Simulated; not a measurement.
## Ag2S (charge +1): single-point calculation

The run: single-point calculation of Ag2S, charge +1, multiplicity 2. Method and program: UKS B3LYP-D4/def2-TZVP.

The geometry comes from this level: PBE0-D4/def2-TZVP.

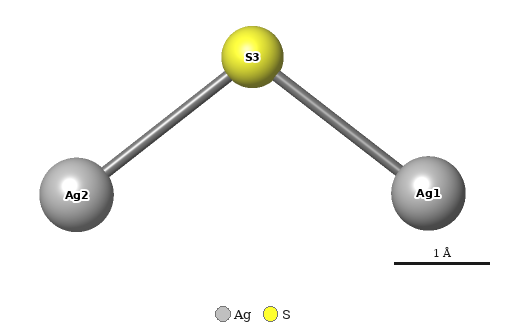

The input geometry (ball-and-stick view, seen on its broad side; atoms are numbered from 1 in the order of the input). Sticks mark near contacts.

**Key numbers**

```json
{"quantity": "outcome", "value": "converged"}
{"quantity": "total energy", "value": "−18832.3390 eV"}
{"quantity": "mean-field energy", "value": "−18832.1570 eV"}
{"quantity": "dispersion energy", "value": "−0.1820 eV"}
{"quantity": "⟨S²⟩", "value": "0.756"}
{"quantity": "SCF solution under orbital rotations", "value": "stable"}
{"quantity": "HOMO (either spin)", "value": "−12.17 eV"}
{"quantity": "LUMO (either spin)", "value": "−9.51 eV"}
{"quantity": "hardware", "value": "4 threads of Arm Neoverse V1, 23 GiB of memory available, shared host"}
{"quantity": "wall time", "value": "2.8 s (CPU time 10 s)"}
{"quantity": "peak memory", "value": "0.31 GiB"}
```

**Input file**
```yaml
crystal:
  periodic: [false, false, false]
  atoms:
    - {symbol: Ag, position_ang: [-1.458217, -0.312551, -1.209054]}
    - {symbol: Ag, position_ang: [1.289220, 1.171787, 0.806658]}
    - {symbol: S, position_ang: [0.168997, -0.859235, 0.402386]}
basis:
  gaussian: {orbitals: def2-TZVP, initial_orbitals: start.molden}
total_charge: 1
magnetization: {spin_polarized: true, initial_magnetization: 1}
hamiltonian: {xc: {name: B3LYP}, dispersion: d4}
scf: {omitted_lower_state_checks: [starts]}
output: {orbitals: {seedname: orbitals}}
```

Run as:
```bash
dft run in.yaml --threads 4 --pin off --events-out ev --progress --plain --max-ram 3916MiB
```

**What the program printed**
```
Functional definition: B3LYP
  name "B3LYP"
  cite "Stephens, Devlin, Chabalowski & Frisch, J. Phys. Chem. 98, 11623 (1994) doi:10.1021/j100096a001"
  cite "Becke, Phys. Rev. A 38, 3098 (1988) doi:10.1103/PhysRevA.38.3098"
  cite "Lee, Yang & Parr, Phys. Rev. B 37, 785 (1988) doi:10.1103/PhysRevB.37.785"
  cite "Vosko, Wilk & Nusair, Can. J. Phys. 58, 1200 (1980) doi:10.1139/p80-159"
  parameter a0 = 0.2
  parameter ax = 0.72
  parameter ac = 0.81
  exchange = (1 - a0 - ax)*slater_x + ax*b88_x + a0*exact_x
  correlation = (1 - ac)*vwn_rpa_c + ac*lyp_c
these checks for a lower state are left out or cut short: starts
987 factors; their error is unknown
mean field evaluation 1: about -18832.0494 eV, gradient 4.1e0 eV
mean field evaluation 2: about -18832.0973 eV, gradient 6.9e-2 eV
mean field evaluation 4: about -18832.1568 eV, gradient 2.5e-4 eV
mean field evaluation 8: about -18832.1568 eV, gradient 2.2e-5 eV
mean field -18832.15678561 eV, -692.0689969770 hartree, gradient 2.2e-5 eV, S^2 0.756099; 0 other end points of the search recorded, 0 dependent functions left out
reference -18832.15702861 eV, -692.0690059069 hartree; 27, 26 occupied and 90, 91 virtual orbitals, 987 factors
Total energy: -18832.33904967 eV, -692.0756950576 hartree
Checks for a lower state left out: starts
```

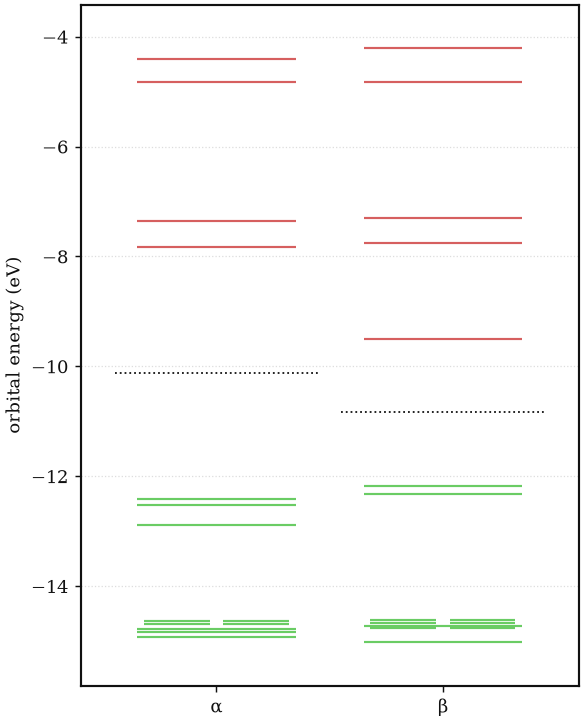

Orbital energies near the frontier for α and β spins; the dotted line parts filled from empty levels, and levels within 0.02 eV of each other stand side by side. α: highest filled −12.41 eV, lowest empty −7.84 eV, 4.57 eV apart; β: highest filled −12.17 eV, lowest empty −9.51 eV, 2.66 eV apart.
